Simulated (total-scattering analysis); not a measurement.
# Diamond-type Si on heating

512 atoms of diamond-type Si were heated step by step at zero pressure. The method: classical molecular dynamics, modified Tersoff potential (Kumagai, Izumi, Hara and Sakai, Comput. Mater. Sci. 39, 457 (2007)). Each point is an average over 5.2 ps; the energy holds the mean potential energy and 3/2 kT of motion.

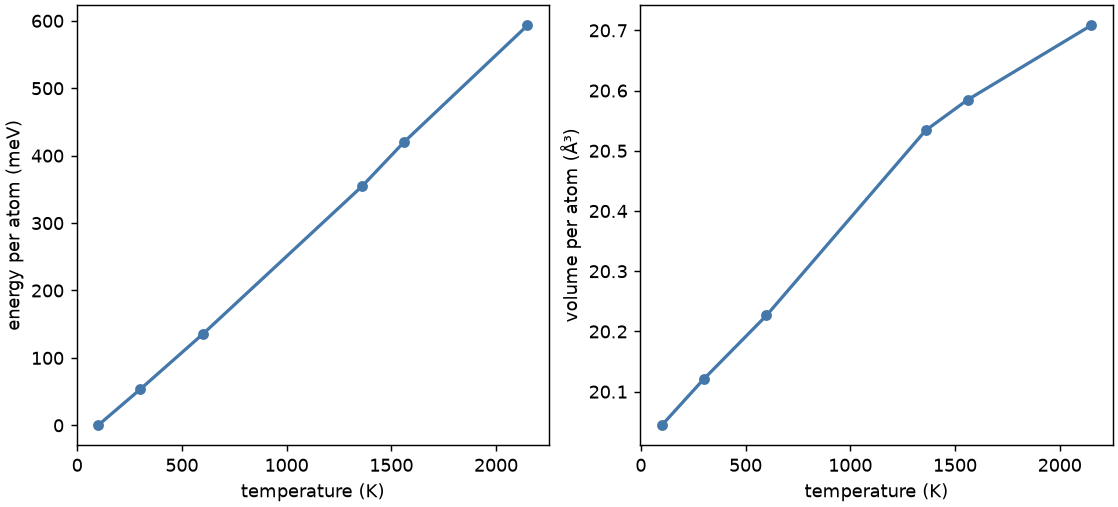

In the crystal the energy rises in a nearly straight line. Up to 600 K its slope is 3.14 k per atom (k is Boltzmann's constant). Classical mechanics gives 3 k for atoms on harmonic springs, half in motion and half in the springs: the rule of Dulong and Petit. The small difference comes from forces that aren't quite harmonic. Quantum effects, which this run leaves out, would lower it at low temperature. The volume per atom grows with it. A straight line up to 600 K means a linear expansion coefficient of 6.0 × 10⁻⁶ per K (a third of the relative slope of the volume). That is this potential's value, not a measured one. None of the runs shown melted in its few picoseconds. A small perfect crystal without a surface can be heated well beyond its melting point before it melts.

| T (K) | state | energy from the first point (meV/atom) | volume (Å³/atom) |
| --- | --- | --- | --- |
| 100 | crystal | 0.0 | 20.044 |
| 300 | crystal | 53.2 | 20.121 |
| 600 | crystal | 135.3 | 20.227 |
| 1360 | crystal | 354.5 | 20.534 |
| 1560 | crystal | 419.9 | 20.585 |
| 2150 | crystal | 593.2 | 20.708 |

Measured cost: 78 s on 1 thread of Intel Xeon Platinum 8375C at 2.90GHz (Ice Lake), shared host (LAMMPS, dynamics of 58003 steps in all, Si, 512 atoms).
